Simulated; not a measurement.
# H_i (antibonding, by C) in SiC (P6_3mc), charge +1

How does the lattice of SiC (P6_3mc) respond to H_i (antibonding, by C) at charge +1, and which states lie at the filling edge? The model is a cell of 108 host atoms with 1 H put in.

Calculated with an electronic-structure code; plane-wave PAW DFT, r2SCAN; relaxation and single points of a defect supercell at fixed charge in a uniform background.

### 1. The structure

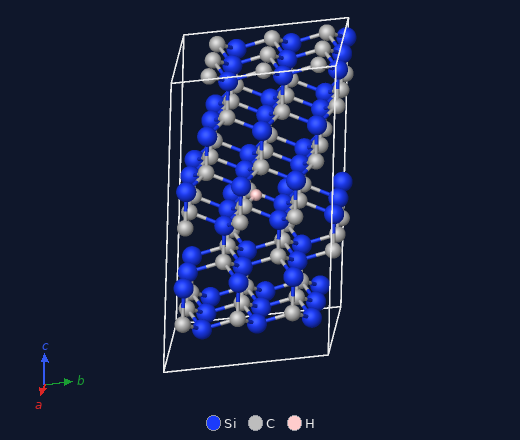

The cell as given, slightly off an axis (silicon blue, carbon light grey, hydrogen pink).

The cell holds 109 atoms: 54 Si, 54 C and 1 H. Its edges and angles: a = 9.236 Å, b = 9.236 Å, c = 15.108 Å, α = 90.0°, β = 90.0°, γ = 120.0°. It derives from SiC (space group P6_3mc). Nearest the centre at fractional (0.491, 0.509, 0.566): H109 at 0.00 Å, C59 at 1.10 Å, Si51 at 1.84 Å, Si101 at 1.84 Å, Si53 at 1.84 Å, C57 at 2.27 Å, C23 at 2.27 Å, C71 at 2.27 Å. The cell carries charge +1.

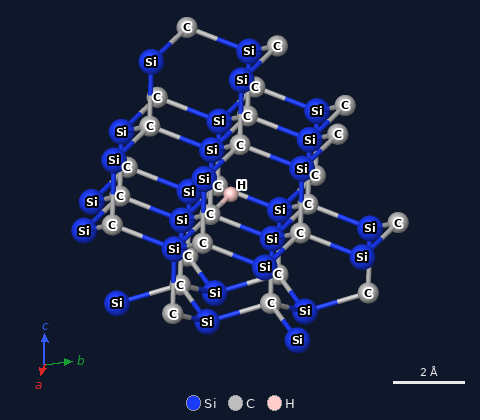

The atoms within 5 Å of the centre.

Screening for the image-charge correction: ε∞ = (7.09, 7.09, 7.35), ε0 = (10.43, 10.43, 10.95), computed on the host (DFPT, PBEsol, on the r2SCAN cell), and a cell off the functional's own equilibrium shifts the ionic part.

The cell's shortest repeat is 9.2 Å.

### 2. Relaxing the atoms, r2SCAN

Each atom starts 0.05 Å or so off its site in a random direction: a symmetric start keeps its symmetry, and would miss off-centre moves and Jahn–Teller distortions. Forces are taken at one point at (¼, ¼, ¼). The cell holds 1 electron fewer than the neutral one, with a uniform background that keeps it neutral on the whole.

Input file qp1.relax/input.yaml:

```yaml
crystal:
  lattice:
    - [9.23599493, 0.0, 0.0]
    - [-4.61799746, 7.99860624, 0.0]
    - [0.0, 0.0, 15.1078644]
  atoms:
    - { symbol: Si, position: [0.11111111, 0.22222222, 0.8329854] }
    - { symbol: Si, position: [0.22222222, 0.11111111, 0.3329854] }
    - { symbol: Si, position: [0.22222222, 0.11111111, 0.66650102] }
[... 1 atom line left out ...]
    - { symbol: Si, position: [0.0, 0.0, 0.49972248] }
[... 3 atom lines left out ...]
    - { symbol: C, position: [0.11111111, 0.22222222, 0.70799668] }
[... 1 atom line left out ...]
    - { symbol: C, position: [0.22222222, 0.11111111, 0.54152848] }
[... 2 atom lines left out ...]
    - { symbol: Si, position: [0.22222222, 0.44444444, 0.3329854] }
    - { symbol: Si, position: [0.22222222, 0.44444444, 0.66650102] }
[... 1 atom line left out ...]
    - { symbol: Si, position: [0.0, 0.33333333, 0.49972248] }
[... 3 atom lines left out ...]
    - { symbol: C, position: [0.11111111, 0.55555556, 0.70799668] }
[... 1 atom line left out ...]
    - { symbol: C, position: [0.22222222, 0.44444444, 0.54152848] }
[... 3 atom lines left out ...]
    - { symbol: Si, position: [0.22222222, 0.77777778, 0.66650102] }
[... 1 atom line left out ...]
    - { symbol: Si, position: [0.0, 0.66666667, 0.49972248] }
[... 5 atom lines left out ...]
    - { symbol: C, position: [0.22222222, 0.77777778, 0.54152848] }
[... 1 atom line left out ...]
    - { symbol: Si, position: [0.44444444, 0.22222222, 0.8329854] }
[... 1 atom line left out ...]
    - { symbol: Si, position: [0.55555556, 0.11111111, 0.66650102] }
[... 1 atom line left out ...]
    - { symbol: Si, position: [0.33333333, 0.0, 0.49972248] }
[... 3 atom lines left out ...]
    - { symbol: C, position: [0.44444444, 0.22222222, 0.70799668] }
[... 1 atom line left out ...]
    - { symbol: C, position: [0.55555556, 0.11111111, 0.54152848] }
[... 1 atom line left out ...]
    - { symbol: Si, position: [0.44444444, 0.55555556, 0.8329854] }
    - { symbol: Si, position: [0.55555556, 0.44444444, 0.3329854] }
    - { symbol: Si, position: [0.55555556, 0.44444444, 0.66650102] }
[... 1 atom line left out ...]
    - { symbol: Si, position: [0.33333333, 0.33333333, 0.49972248] }
[... 2 atom lines left out ...]
    - { symbol: C, position: [0.33333333, 0.33333333, 0.37436694] }
    - { symbol: C, position: [0.44444444, 0.55555556, 0.70799668] }
[... 1 atom line left out ...]
    - { symbol: C, position: [0.55555556, 0.44444444, 0.54152848] }
[... 2 atom lines left out ...]
    - { symbol: Si, position: [0.55555556, 0.77777778, 0.3329854] }
    - { symbol: Si, position: [0.55555556, 0.77777778, 0.66650102] }
[... 1 atom line left out ...]
    - { symbol: Si, position: [0.33333333, 0.66666667, 0.49972248] }
[... 2 atom lines left out ...]
    - { symbol: C, position: [0.33333333, 0.66666667, 0.37436694] }
    - { symbol: C, position: [0.44444444, 0.88888889, 0.70799668] }
[... 1 atom line left out ...]
    - { symbol: C, position: [0.55555556, 0.77777778, 0.54152848] }
[... 5 atom lines left out ...]
    - { symbol: Si, position: [0.66666667, 0.0, 0.49972248] }
[... 7 atom lines left out ...]
    - { symbol: Si, position: [0.77777778, 0.55555556, 0.8329854] }
[... 1 atom line left out ...]
    - { symbol: Si, position: [0.88888889, 0.44444444, 0.66650102] }
[... 1 atom line left out ...]
    - { symbol: Si, position: [0.66666667, 0.33333333, 0.49972248] }
[... 2 atom lines left out ...]
    - { symbol: C, position: [0.66666667, 0.33333333, 0.37436694] }
    - { symbol: C, position: [0.77777778, 0.55555556, 0.70799668] }
[... 1 atom line left out ...]
    - { symbol: C, position: [0.88888889, 0.44444444, 0.54152848] }
[... 2 atom lines left out ...]
    - { symbol: Si, position: [0.88888889, 0.77777778, 0.3329854] }
    - { symbol: Si, position: [0.88888889, 0.77777778, 0.66650102] }
[... 1 atom line left out ...]
    - { symbol: Si, position: [0.66666667, 0.66666667, 0.49972248] }
[... 2 atom lines left out ...]
    - { symbol: C, position: [0.66666667, 0.66666667, 0.37436694] }
    - { symbol: C, position: [0.77777778, 0.88888889, 0.70799668] }
[... 1 atom line left out ...]
    - { symbol: C, position: [0.88888889, 0.77777778, 0.54152848] }
[... 1 atom line left out ...]
    - { symbol: H, position: [0.490717, 0.509283, 0.565909] }
  host:
    repeats: [3, 3, 1]
    atoms:
      - { symbol: Si, position: [0.33333333, 0.66666667, 0.8329854] }
      - { symbol: Si, position: [0.66666667, 0.33333333, 0.3329854] }
      # ... 10 more atoms of the perfect host
total_charge: 1
basis:
  ecutwfc: 500
  xc_grid: 2
hamiltonian:
  xc: r2scan
  pseudopotentials: { kind: paw, paw: { folder: soft_1 } }
kpoints:
  mp_grid: { grid: [1, 1, 1], shift: [0.25, 0.25, 0.25] }
scf:
  occupations: { method: fixed }
  max_iter: 60
output:
  forces: true
  charged_corrections:
    epsilon: [7.09, 7.09, 7.35]
    static_epsilon: [10.43, 10.43, 10.95]
    defect_position: [0.490717, 0.509283, 0.565909]
relax:
  f_tol: 0.02
  max_steps: 80
  random_displacement: { amplitude: 0.05, seed: 3826 }
checkpoint:
  write: "../qp1.relax.run"
  compress: false
  write_wavefunctions: true
  write_every: 100000
```

Started as:

```
dft run input.yaml --threads 4 --pin off --max-ram 15073MiB --backend cpu --events-out ev --progress --plain --runs-dir out
```

Numbers of over 12 decimals in the logs are rounded to 6 here.

The program printed:

```text
[... repeated set-up lines and file paths are left out, and long positions are rounded to six places ...]
Engine: dft, aarch64-unknown-linux-gnu
Pseudopotentials: kind: paw
Pseudopotential: Si, paw, valence charge 4, recommended cutoff 500 eV (meta_gga), soft_1/Si.paw
Pseudopotential: C, paw, valence charge 4, recommended cutoff 500 eV (meta_gga), soft_1/C.paw
Pseudopotential: H, paw, valence charge 1, recommended cutoff 500 eV (meta_gga), soft_1/H.paw
Functional definition: r2SCAN
  parameter k0 = 0.174
  parameter k1 = 0.065
  parameter a1 = 4.9479
  exchange = r2scan_x(k0 = k0, k1 = k1, a1 = a1)
  correlation = r2scan_c
Crystal: 109 atoms, lattice volume = 1116.095 Å³
Basis set: ecut = 500 eV, 28399 PW (Γ), exchange–correlation on 144×144×240 points (8 copies of the dense FFT grid, shifted against one another)
Bands: 325, of which v1, the nominal top of the filled ones, is band 216 counted from 1 (215 counted from 0)
Symmetry: 1 space group operations
k-points: 1
Non-local potential: Si, projectors of the file, l = 0: 2, l = 1: 2, l = 2: 1
Non-local potential: C, projectors of the file, l = 0: 2, l = 1: 2, l = 2: 1
Non-local potential: H, projectors of the file, l = 0: 2, l = 1: 1
PAW form: soft (Blöchl's): semilocal exchange-correlation on the pseudo side does not see the compensation charge
PAW frozen core: Si, regenerated for the run's functional (the file was generated under x = pbe(κ = 0.804, μ = 0.219515), c = pbe(β = 0.066725))
PAW frozen core: C, regenerated for the run's functional (the file was generated under x = pbe(κ = 0.804, μ = 0.219515), c = pbe(β = 0.066725))
PAW one-centre angular grid: Si, 302 points (default); XC on 160 Gauss nodes
PAW one-centre angular grid: C, 302 points (default); XC on 219 of its mesh's 2255 points in the sphere
PAW one-centre angular grid: H, 302 points (default); XC on 160 Gauss nodes
Initial density: superposition of atomic densities (chi_scale 0.1, normalization cell, long waves kept (reshape's long-wave potential 0.02 eV rms))
Initial wavefunctions: pseudopotential atomic-orbital guess
Functional: x = r2scan, c = r2scan; τ floored in thin density (d = 2e-4 eV/Å³)
SCF iter   1: F=—  HF=-48217.090589 eV  |F-HF|=—  |Δ(HF+E_count)|=         —  Δρ=1.34e-1  dr2=2.48e2  dr2_τ=2.78e1  ethr=3.10e-3  ⟨swp⟩=5.0  Hψ=1115  notcnv=0  defer=105
preconditioner: auto → Resta (q_TF=auto, 2.329 Å⁻¹)  ε∞=3.8  [insulator: Δε(μ)=4.298 eV  Ē_g=13.703 eV  n_scr=244 (ndim 8)  ℏωp=23.1 eV  f_vac=0.000  ε∞_Penn≈3.8]
SCF iter   2: F=—  HF=-48154.746897 eV  |F-HF|=—  |Δ(HF+E_count)|=    6.23e1  Δρ=4.91e-2  dr2=2.53e1  dr2_τ=2.84e0  ethr=3.10e-3  ⟨swp⟩=3.0  Hψ=676  notcnv=0  defer=105
SCF iter   3: F=—  HF=-48156.307304 eV  |F-HF|=—  |Δ(HF+E_count)|=    1.56e0  Δρ=1.89e-2  dr2=2.62e0  dr2_τ=8.58e-2  ethr=3.10e-3  ⟨swp⟩=2.0  Hψ=501  notcnv=0  defer=105
SCF iter   4: F=—  HF=-48156.814363 eV  |F-HF|=—  |Δ(HF+E_count)|=   5.07e-1  Δρ=1.68e-3  dr2=2.34e-2  dr2_τ=2.86e-3  ethr=6.06e-4  ⟨swp⟩=3.0  Hψ=440  notcnv=0  defer=107
SCF iter   5: F=—  HF=-48156.818295 eV  |F-HF|=—  |Δ(HF+E_count)|=   3.93e-3  Δρ=4.44e-4  dr2=2.35e-3  dr2_τ=2.04e-4  ethr=5.41e-6  ⟨swp⟩=3.0  Hψ=442  notcnv=0  defer=107
SCF iter   6: F=—  HF=-48156.818265 eV  |F-HF|=—  |Δ(HF+E_count)|=   3.06e-5  Δρ=1.15e-4  dr2=1.69e-4  dr2_τ=1.60e-5  ethr=5.44e-7  ⟨swp⟩=2.0  Hψ=541  notcnv=0  defer=107
SCF iter   7: F=-48156.818286 eV  HF=-48156.818287 eV  |F-HF|=9.52e-7  |Δ(HF+E_count)|=   2.26e-5  Δρ=2.95e-5  dr2=9.34e-6  dr2_τ=8.74e-7  ethr=2.31e-9  ⟨swp⟩=3.0  Hψ=1145  notcnv=0
SCF 1 converged in 7 iterations: F = -48156.818286 eV  dr2 = 9.34e-6
  greatest PAW one-centre occupation: 0.670 electrons in one spin orbital (limit 2), on the C atom at site 58 (counted from 0), in its partial waves of l = 0
relax step   1: F+E_penalty+E_count = -48156.81828648 eV  Δ(F+E_penalty+E_count) = +0.000e0 eV  max|allowed force component| = 3.268e0 eV/Å  Δτ_max = 0.0000 Å  (7 SCF iters, dr2 threshold 1.00e-5 eV, accepted)
[... the SCF cycles and remarks between the steps are left out from here to the last step ...]
relax step   2: F+E_penalty+E_count = -48159.83143248 eV  Δ(F+E_penalty+E_count) = -3.013e0 eV  max|allowed force component| = 1.163e0 eV/Å  Δτ_max = 0.0760 Å  (6 SCF iters, dr2 threshold 1.00e-4 eV, accepted)
relax step   3: F+E_penalty+E_count = -48160.51453073 eV  Δ(F+E_penalty+E_count) = -6.831e-1 eV  max|allowed force component| = 3.118e0 eV/Å  Δτ_max = 0.1387 Å  (5 SCF iters, dr2 threshold 8.46e-5 eV, accepted)
relax step   4: F+E_penalty+E_count = -48160.69914946 eV  Δ(F+E_penalty+E_count) = -1.846e-1 eV  max|allowed force component| = 3.334e-1 eV/Å  Δτ_max = 0.1055 Å  (5 SCF iters, dr2 threshold 1.00e-4 eV, accepted)
relax step   5: F+E_penalty+E_count = -48160.70417583 eV  Δ(F+E_penalty+E_count) = -5.026e-3 eV  max|allowed force component| = 4.870e-2 eV/Å  Δτ_max = 0.0131 Å  (4 SCF iters, dr2 threshold 6.95e-6 eV, accepted)
SCF iter   1: F=—  HF=-48160.705958 eV  |F-HF|=—  |Δ(HF+E_count)|=         —  Δρ=2.96e-4  dr2=1.49e-3  dr2_τ=1.12e-3  ethr=1.42e-6  ⟨swp⟩=5.0  Hψ=619  notcnv=0  defer=107
SCF iter   2: F=—  HF=-48160.705682 eV  |F-HF|=—  |Δ(HF+E_count)|=   2.76e-4  Δρ=1.60e-4  dr2=3.24e-4  dr2_τ=1.35e-6  ethr=3.44e-7  ⟨swp⟩=2.0  Hψ=495  notcnv=0  defer=107
SCF iter   3: F=—  HF=-48160.705614 eV  |F-HF|=—  |Δ(HF+E_count)|=   6.80e-5  Δρ=2.35e-5  dr2=4.08e-6  dr2_τ=4.00e-7  ethr=7.49e-8  ⟨swp⟩=2.0  Hψ=398  notcnv=0  defer=106
SCF iter   4: F=—  HF=-48160.705151 eV  |F-HF|=—  |Δ(HF+E_count)|=   4.63e-4  Δρ=7.45e-6  dr2=3.79e-7  dr2_τ=1.68e-8  ethr=9.45e-10  ⟨swp⟩=2.0  Hψ=437  notcnv=0  defer=104
SCF iter   5: F=-48160.705151 eV  HF=-48160.705151 eV  |F-HF|=7.39e-9  |Δ(HF+E_count)|=   2.42e-7  Δρ=1.38e-6  dr2=2.14e-8  dr2_τ=3.71e-9  ethr=2.31e-11  ⟨swp⟩=4.0  Hψ=966  notcnv=0
SCF 6 converged in 5 iterations: F = -48160.705151 eV  dr2 = 2.14e-8
relax step   6: F+E_penalty+E_count = -48160.70515127 eV  Δ(F+E_penalty+E_count) = -9.754e-4 eV  max|allowed force component| = 1.527e-2 eV/Å  Δτ_max = 0.0032 Å  (5 SCF iters, accepted)
NSCF: frozen V_eff on 1 k-points
the band table was solved once a step of the walk had ended and its energy, with any forces and stress, was formed, with the checks that follow a solve (1756 applications of the Hamiltonian). They found nothing against the state; [...]
iter 1 solved again at ethr=4.97e-12 eV; its pass at ethr=3.10e-3 eV (dr2=2.15e-8 eV) is discarded
SCF iter   1: F=—  HF=-48160.705151 eV  |F-HF|=—  |Δ(HF+E_count)|=         —  Δρ=1.38e-6  dr2=2.14e-8  dr2_τ=3.72e-9  ethr=4.97e-12  ⟨swp⟩=1.0  Hψ=903  notcnv=0
SCF iter   2: F=-48160.705151 eV  HF=-48160.705151 eV  |F-HF|=1.75e-9  |Δ(HF+E_count)|=   1.39e-9  Δρ=5.59e-7  dr2=2.84e-9  dr2_τ=2.51e-10  ethr=4.96e-12  ⟨swp⟩=3.0  Hψ=760  notcnv=0
SCF 7 converged in 2 iterations: F = -48160.705151 eV  dr2 = 2.84e-9
NSCF: frozen V_eff on 1 k-points
the band table was solved once a step of the walk had ended and its energy, with any forces and stress, was formed, with the checks that follow a solve (1057 applications of the Hamiltonian). They found nothing against the state; [...]
SCF converged after 2 iterations
Free energy (F): -48160.705151 eV
Harris-Foulkes:  -48160.705151 eV  (|F-HF|=1.75e-9)
Internal energy: -48160.705151 eV  (E = F + TS)
E sigma→0 (E₀):  -48160.705151 eV
Fermi energy:    9.148798 eV
--- Per-component energies (eV) ---
  E_band       = 1363.323513
  E_kinetic    = 7211.545502
  E_local      = -5136.631442  (includes V_loc(G=0)·N_el)
  E_nonlocal   = 2376.227399
  E_hartree    = 1741.897505
  E_xc         = -5478.326901
  E_vxc        = -6362.798331  (∫ρ·V_xc dr)
  E_paw        = -33474.169428  (= ΣΔE_a)
  E_vpaw       = -504.803689  (= ΣTr[D̂ρ^β])
  E_aug_tail   = 0.000720  (compensation charges beyond the density's cutoff)
  E_vtau       = 295.988462  (kinetic-family band-sum trace: ∫τ·v_τ [+ j·A + Jᵃ·Aᵃ] dr)
  E_ewald      = -15395.783330
  E_core_change = -5.465177  (= ΣΔE_core)
  E_smearing   = -0.000000  (= −TS)
  E_closure    = 0.000000  (closes the sum)
  E_deformation_potential = 18.109043  (in the stress; not in F)
  Σ components = -48160.705151   (vs F -48160.705151, Δ=0.00e0)
--- Forces (eV/Å), atoms counted from 1 ---
  atom   1  Si    -0.00100055     0.00610368     0.00492573
  atom   2  Si     0.00265730     0.00105425    -0.00845443
  [... 12 atoms left out ...]
  atom  15  Si    -0.00297745     0.00502620     0.00374434
  [... 7 atoms left out ...]
  atom  23  C      0.00446126     0.00641446     0.00258529
  [... 27 atoms left out ...]
  atom  51  Si     0.00141740     0.00120532    -0.00014040
  [... 1 atom left out ...]
  atom  53  Si    -0.00341921     0.00275908    -0.00370650
  [... 3 atoms left out ...]
  atom  57  C      0.00392911    -0.00127672    -0.00954411
  [... 1 atom left out ...]
  atom  59  C      0.00772158     0.00420151     0.00588788
  [... 3 atoms left out ...]
  atom  63  Si    -0.00313768     0.00445497     0.00382740
  [... 7 atoms left out ...]
  atom  71  C      0.00035627     0.00422506     0.00051119
  [... 29 atoms left out ...]
  atom 101  Si    -0.00336314    -0.00246628    -0.00314551
  [... 7 atoms left out ...]
  atom 109  H      0.00006854    -0.00196809    -0.00332197
  max |Σ_I F_I| component: 8.35e-2 eV/Å
--- Charged-cell corrections in eV (Makov–Payne, q = +1.000 e, ε = [10.430, 10.430, 10.950]) ---
  F (periodic)     = -48160.705151  (uncorrected; the corrections below are reported, never added to it)
  E_corr1          = +0.166523  (monopole, q²α_M/2ε̄L, of the cell on which ε is isotropic)
  F Makov-Payne    = -48160.538629  (F + E_corr1; no measured alignment; for a localised charge, not one spread in a band: unchecked)
  no potential alignment in this run, which stands beside a crystal: run the host's input off dft write-host-input, and read the two finished runs by dft place-levels (neither reads a slab, a wire or a sheet, whose cell leaves a vacuum)
--- Band table (eV) ---
  k-point 0: bands = ["-6.8040", "-6.2593", "-6.0877", "-5.9300", [... 317 left out ...] "18.1044", "18.1595", "18.1739", "18.2293"]
--- Relaxed structure (6 steps of the walk, 6 accepted, 0 SCFs on fresh bases) ---
  F+E_penalty+E_count = -48160.70515127 eV   max|allowed force component| = 1.527e-2 eV/Å
  atoms:
    - { symbol: Si, position: [0.112000, 0.221260, 0.833773] }
    - { symbol: Si, position: [0.221316, 0.110161, 0.331894] }
    [... 12 atoms left out ...]
    - { symbol: Si, position: [0.221951, 0.442675, 0.667326] }
    [... 7 atoms left out ...]
    - { symbol: C, position: [0.221957, 0.443546, 0.541501] }
    [... 27 atoms left out ...]
    - { symbol: Si, position: [0.558720, 0.441054, 0.673831] }
    [... 1 atom left out ...]
    - { symbol: Si, position: [0.321876, 0.323951, 0.496244] }
    [... 3 atoms left out ...]
    - { symbol: C, position: [0.446048, 0.554083, 0.708434] }
    [... 1 atom left out ...]
    - { symbol: C, position: [0.552368, 0.447236, 0.543041] }
    [... 3 atoms left out ...]
    - { symbol: Si, position: [0.557481, 0.778228, 0.667372] }
    [... 7 atoms left out ...]
    - { symbol: C, position: [0.556795, 0.778337, 0.541494] }
    [... 29 atoms left out ...]
    - { symbol: Si, position: [0.676708, 0.678856, 0.495996] }
    [... 7 atoms left out ...]
    - { symbol: H, position: [0.489598, 0.515155, 0.567045] }
```

Run time: 2.9 min. Hardware: 4 threads of Arm Neoverse V2, shared host; peak memory 3 GiB; 11 min of CPU time.

The steps of the relaxation:

| step | energy less that of the first step (eV) | largest force component (eV/Å) |
| --- | --- | --- |
| 1 | 0.0000 | 3.2680 |
| 2 | -3.0131 | 1.1631 |
| 3 | -3.6962 | 3.1184 |
| 4 | -3.8809 | 0.3334 |
| 5 | -3.8859 | 0.0487 |
| 6 | -3.8869 | 0.0153 |

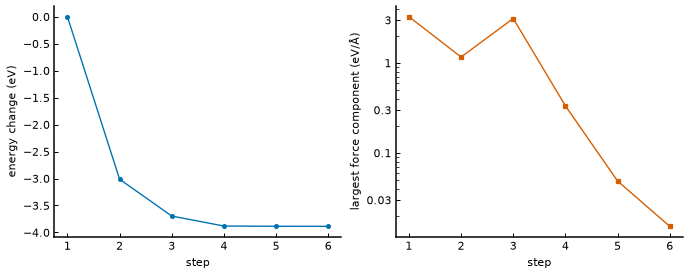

Energy and largest force along the relaxation.

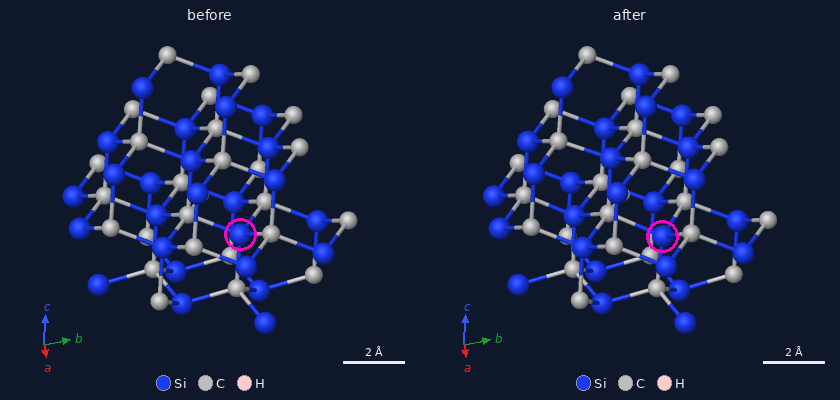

Before and after: the atoms that start within 5 Å of the centre. Si101, which moves most, is ringed if it is among them. H lies hidden behind other atoms in this view.

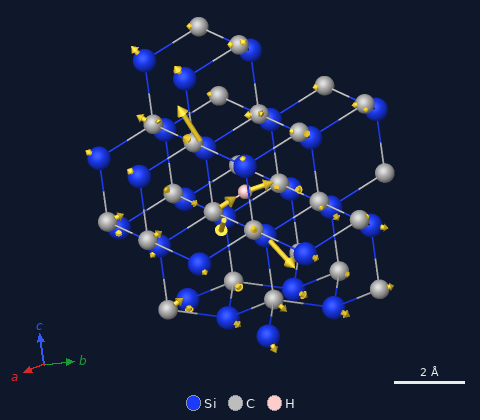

Displacements in the relaxation from the typed sites near the centre, exaggerated, the mean shift taken out; the longest in the cell stands for 0.12 Å.

The atoms that moved most (Å, from the sites as typed, ahead of the random displacement, the mean shift of all atoms taken out):

| atom | dx | dy | dz | length |
| --- | --- | --- | --- | --- |
| Si101 | 0.032 | 0.098 | -0.061 | 0.120 |
| Si51 | 0.040 | -0.026 | 0.106 | 0.117 |
| Si53 | -0.067 | -0.074 | -0.057 | 0.115 |
| H109 | -0.042 | 0.048 | 0.013 | 0.065 |
| C59 | -0.047 | 0.023 | 0.018 | 0.055 |
| C92 | -0.024 | 0.015 | 0.013 | 0.031 |
| C45 | 0.010 | -0.023 | 0.016 | 0.030 |
| Si37 | 0.010 | -0.012 | 0.023 | 0.028 |

The largest force component ends at 0.0153 eV/Å, within the tolerance of 0.02 eV/Å. The energy fell by 3.89 eV, counted from the randomly displaced start.

Neighbours of H109 at the end:

| atom | distance (Å) |
| --- | --- |
| C59 | 1.107 |
| Si101 | 1.952 |
| Si51 | 1.979 |
| Si53 | 1.982 |
| C71 | 2.221 |
| C57 | 2.236 |
| C23 | 2.250 |
| Si63 | 2.659 |
| Si65 | 2.671 |
| Si15 | 2.683 |

(Part 1 of 2 ends here.)

[Logs are printed without paths, hosts, clocks, repeated set-up lines and the standing remarks that a program may print on its own settings, such as how far it seeks lower states.]

[Hosts, paths, dates, database ids (printed as entryN), source tags and the programs' standing remarks are cut or masked in the printed files.]

[A defect's name tells the site on which it was built; relaxed atoms can leave that site.]

[For some hosts the program warned that the k-mesh of the response run may be too coarse for force constants and the static dielectric constant; such warnings are not shown here.]
